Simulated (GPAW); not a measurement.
**Energy-loss spectra of MgS (Niningerite) at finite momentum**

What would EELS show for MgS (Niningerite) at finite q?

Calculated with GPAW 26.7.0; DFT, PBE, plane-wave PAW (GPAW data sets), scalar-relativistic, RPA, finite momentum transfer.

## 1. Set-up

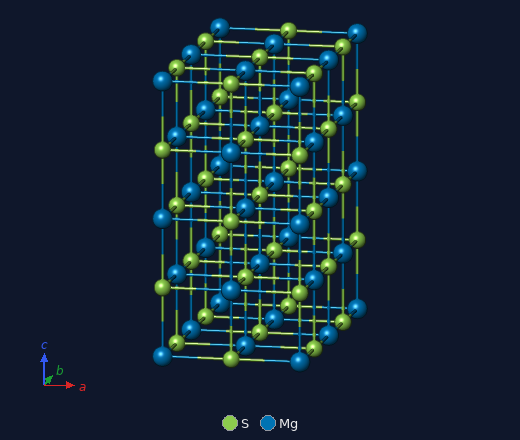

The cell as given, slightly off an axis (sulfur green, magnesium blue). 1×2×2 cells are drawn. This picture shows the conventional cell, with its axes. Some periodic images of atoms are drawn too.

## 2. Ground state

First the ground state: is it a metal or has it a gap?

This step: DFT, PBE, plane-wave PAW (GPAW data sets), scalar-relativistic, ground state (GPAW 26.7.0).

The input, gs.py:

```python
from ase import Atoms
from ase.dft.bandgap import bandgap
from gpaw import GPAW, PW, FermiDirac

atoms = Atoms(['S', 'Mg'],
              cell=[[0.000000000000, 2.601650000000, 2.601650000000],
                    [2.601650000000, 0.000000000000, 2.601650000000],
                    [2.601650000000, 2.601650000000, 0.000000000000]],
              scaled_positions=[[0.500000000000, 0.500000000000, 0.500000000000],
                                [0.000000000000, 0.000000000000, 0.000000000000]],
              pbc=[True, True, True])
atoms.calc = GPAW(mode=PW(500), xc='PBE', kpts={'size': (7, 7, 7), 'gamma': True},
                  occupations=FermiDirac(0.05), maxiter=150, txt='gs.txt')
print('energy (eV)', atoms.get_potential_energy())
print('Fermi level (eV)', atoms.calc.get_fermi_level())
print('valence electrons', atoms.calc.get_number_of_electrons())
print('gap (eV)', bandgap(atoms.calc, output=None)[0])
print('direct gap (eV)', bandgap(atoms.calc, direct=True, output=None)[0])
atoms.calc.write('gs.gpw')
```

The run is started by

```sh
$ OMP_NUM_THREADS=1 python gs.py
```

Numbers of over 12 decimals in the logs are rounded to 6 here.

Output:

```text
__  _  _
 | _ |_)|_||  |
 |__||  | ||/\| - 26.7.0

Versions:
  Python: 3.12.14
  ASE:    3.29.0
  Numpy:  2.5.5
  Scipy:  1.18.1
  Libxc:  7.0.0

Input parameters:
  mode=PW(ecut=500.0),
  kpts=MonkhorstPack(size=(7, 7, 7), gamma=True),
  maxiter=150,
  occupations=Occupations(name='fermi-dirac', width=0.05, fixmagmom=False),
  xc=XC(name='PBE')

Diagonalizing LCAO Hamiltonian
Converting LCAO to pw mode

[...]
|         10 |        17.891 |     0.000 |
|         11 |        17.891 |     0.000 |

Gap: 3.007 eV
Transition (v -> c):
  (s=0, k=0, n=7, [0.00, 0.00, 0.00]) -> (s=0, k=16, n=8, [0.43, 0.43, 0.00])
Direct/indirect transitions are different
Direct gap: 3.724 eV
Transition at: (s=0, k=0, n=7, [0.00, 0.00, 0.00])

--- standard output ---
energy (eV) -8.590969
Fermi level (eV) 5.863697
valence electrons 16.0
gap (eV) 3.007050
direct gap (eV) 3.724336
[key lines of the parts left out:]
Converged in 8 steps
Free energy:      -8.590969
dipole moment: (-7.470902, -7.470902, -7.470902)  # |e|*Ang
```

Run time: 4.5 s. Hardware: 1 thread of Arm Neoverse V1, shared host; peak memory 0.13 GiB.

Read-outs, printed or worked out from the files:

- energy: -8.591 eV
- Fermi energy: 5.864 eV
- gap on the k-mesh: 3.007 eV
- direct gap on the mesh: 3.724 eV
- electrons: 16

There is a gap, 3.01 eV on this mesh (points off the mesh can give less).

## 3. Bands for the response

At the fixed density, many empty bands are solved on the mesh of the response, since the spectrum sums over them.

This step: DFT, PBE, plane-wave PAW (GPAW data sets), scalar-relativistic, bands at fixed density (GPAW 26.7.0).

The input, nscf.py:

```python
from ase.dft.bandgap import bandgap
from gpaw import GPAW, FermiDirac

calc = GPAW('gs.gpw').fixed_density(kpts={'size': (12, 12, 12), 'gamma': True}, nbands=34, convergence={'bands': 28},
                                    occupations=FermiDirac(0.001), txt='nscf.txt')
print('gap (eV)', bandgap(calc, output=None)[0])
print('direct gap (eV)', bandgap(calc, direct=True, output=None)[0])
print('top band over the Fermi level (eV)', min(calc.get_eigenvalues(kpt=k)[27] for k in range(len(calc.get_ibz_k_points()))) - calc.get_fermi_level())
calc.write('full.gpw', mode='all')
```

The run is started by

```sh
$ OMP_NUM_THREADS=1 python nscf.py
```

Output:

```text
Diagonalizing LCAO Hamiltonian
Converting LCAO to pw mode
convergence criteria:
- Maximum integral of absolute [eigenst]ate change: 4e-08 eV^2 / valence electron
maximum number of iterations: 150

SCF iterations
|iter     |      energy | eigst |  dens |
|iter:   1||             | +3.23 |       |
|iter:   2||             | +1.71 |       |
|iter:   3||             | -0.00 |       |
[...]
|iter:   7||             | -5.63 |       |
|iter:   8||             | -6.68 |       |
|iter:   9||             | -7.59c|       |
SCF steps: 9
  __  _  _
 | _ |_)|_||  |
 |__||  | ||/\| - 26.7.0

Versions:
  Python: 3.12.14
  ASE:    3.29.0
  Numpy:  2.5.5
  Scipy:  1.18.1
  Libxc:  7.0.0

Input parameters:
  mode=PW(ecut=500.0),
  convergence={'bands': 28},
  gpts=array([20, 20, 20]),
  kpts=MonkhorstPack(size=(12, 12, 12), gamma=True),
  maxiter=150,
  nbands=34,
  occupations=Occupations(name='fermi-dirac', width=0.001, fixmagmom=False),
  parallel={},
  xc=XC(name='PBE')

--- standard output ---
gap (eV) 2.793744
direct gap (eV) 3.724336
top band over the Fermi level (eV) 28.393500
```

Wall time 32 s (1 thread); peak memory 0.18 GiB.

This step gave:

```
gap on the k-mesh : 2.794 eV
```

## 4. Loss at finite momentum

At finite momentum transfer the loss function −Im 1/ε shows plasmons and single-particle transitions.

This step: DFT, PBE, plane-wave PAW (GPAW data sets), scalar-relativistic, RPA, finite momentum transfer (GPAW 26.7.0).

The input, eels.py:

```python
import numpy as np
from gpaw.response.df import DielectricFunction

df = DielectricFunction('full.gpw', frequencies={'type': 'nonlinear', 'domega0': 0.03, 'omega2': 8},
                        ecut=60,
                        eta=0.1,
                        nbands=28,
                        txt='df.txt')
for i, q_c in enumerate([[0.0833333333, 0.0000000000, 0.0000000000], [0.2500000000, 0.0000000000, 0.0000000000], [0.5000000000, 0.0000000000, 0.0000000000]]):
    df.get_eels_spectrum(xc='RPA', q_c=np.array(q_c), filename=f'eels_{i}.csv')
```

The run is started by

```sh
$ OMP_NUM_THREADS=1 python eels.py
```

Output:

```text
Using integrator: PointIntegrator
NonLinearFrequencyDescriptor(from 0.000 to 110.490 eV, 549 points)
Nonperiodic BCs:  [False False False]
Using integrator: PointIntegrator
NonLinearFrequencyDescriptor(from 0.000 to 110.490 eV, 549 points)
Nonperiodic BCs:  [False False False]

Calculating chi0 body with:
    Ground state adapter containing:
    Number of spins: 1
    Number of kpoints: 1728
    Number of irreducible kpoints: 72
    Number of completely occupied states: 8
    Number of partially occupied states: 8

    Linear response parametrization:
    q_c: [0.0833333333, 0.0, 0.0]
    Number of frequency points: 549
    Planewave cutoff: 60.0
    Number of bands: 28
    Number of planewaves: 36
    Broadening (eta): 0.1

Integrating chi0 body.

Symmetries of q_c:
    Direct symmetries (Uq -> q): 6
    Indirect symmetries (TUq -> q): 0
In total 6 allowed symmetries.

364 groups of equivalent kpoints. 78.935185% reduction.

Integral kind: spectral function
```

It took 24 s on 1 thread; peak memory 0.24 GiB.

This step gave:

```
centre of weight of the strongest loss peak in the window : 17.96 eV
```

The momentum lies along (-0.58, 0.58, 0.58); shown as far as the bands summed reach, 28 eV. The loss function −Im 1/ε(q,E) by energy loss; read off at these points:

| energy loss (eV) | q = 0.17 Å⁻¹ | q = 0.52 Å⁻¹ | q = 1.05 Å⁻¹ |
| --- | --- | --- | --- |
| 0.0 | 0 | 0 | 0 |
| 1.0 | 7.1e-4 | 5.8e-4 | 3.8e-4 |
| 2.0 | 0.00152 | 0.00122 | 8.0e-4 |
| 3.0 | 0.00262 | 0.00201 | 0.00130 |
| 4.0 | 0.00628 | 0.00339 | 0.00252 |
| 5.0 | 0.0318 | 0.0149 | 0.00602 |
| 6.0 | 0.0784 | 0.0484 | 0.0109 |
| 7.0 | 0.179 | 0.0802 | 0.0265 |
| 8.0 | 0.155 | 0.112 | 0.0611 |
| 9.0 | 0.196 | 0.179 | 0.114 |
| 10.0 | 0.255 | 0.251 | 0.147 |
| 11.0 | 0.327 | 0.285 | 0.216 |
| 12.0 | 0.384 | 0.363 | 0.304 |
| 13.0 | 0.523 | 0.424 | 0.421 |
| 14.0 | 0.544 | 0.656 | 0.445 |
| 15.0 | 0.998 | 0.972 | 0.562 |
| 16.0 | 1.84 | 1.35 | 0.564 |
| 17.0 | 2.80 | 1.76 | 0.701 |
| 17.7 | 3.04 | 1.66 | 0.763 |
| 18.0 | 2.70 | 1.70 | 0.800 |
| 19.0 | 2.33 | 2.04 | 1.00 |
| 19.2 | 1.95 | 2.24 | 0.975 |
| 20.0 | 1.79 | 1.80 | 1.17 |
| 20.8 | 1.80 | 1.86 | 1.29 |
| 21.0 | 1.74 | 1.83 | 1.31 |
| 22.0 | 0.919 | 1.29 | 1.40 |
| 23.0 | 0.932 | 1.05 | 1.42 |
| 24.0 | 0.641 | 1.14 | 1.52 |
| 24.2 | 0.618 | 1.03 | 1.63 |
| 25.0 | 0.659 | 0.718 | 1.45 |
| 26.0 | 0.511 | 0.629 | 1.14 |
| 27.0 | 0.406 | 0.510 | 0.728 |
| 28.0 | 0.357 | 0.367 | 0.555 |

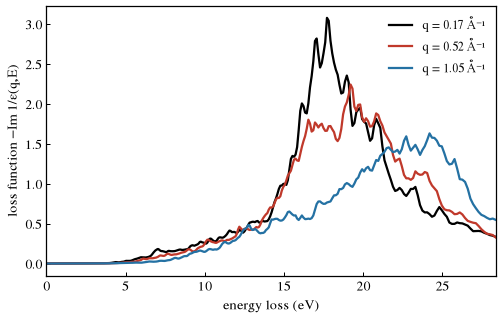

Loss function −Im 1/ε(q,E), plotted against energy loss.

The loss function −Im 1/ε(q,E) (q = 0.17 Å⁻¹) has its highest peak at 17.7 eV.

## 5. Summary of results

* centre of weight of the strongest loss peak in the window (loss at finite momentum, q = 0.17 per Å): 18.0 eV

What this shows: At q = 0.17 Å⁻¹ the loss function has distinct maxima near 16.2 eV, 17.0 eV, 17.8 eV and 19.0 eV. Heights and fine structure depend on the k-mesh and the broadening typed. The window ends at 28 eV, and stronger loss can lie above it. Excitons are missing, and the PBE gap sets the onset of loss too low as a rule.

[Machine, clock and banner lines and Python warnings are left out of the logs.]

[Logs are printed without paths, hosts, clocks, repeated set-up lines and the standing remarks that a program may print on its own settings, such as how far it seeks lower states.]

[Hosts, paths, dates, database ids (printed as entryN), source tags and the programs' standing remarks are cut or masked in the printed files.]
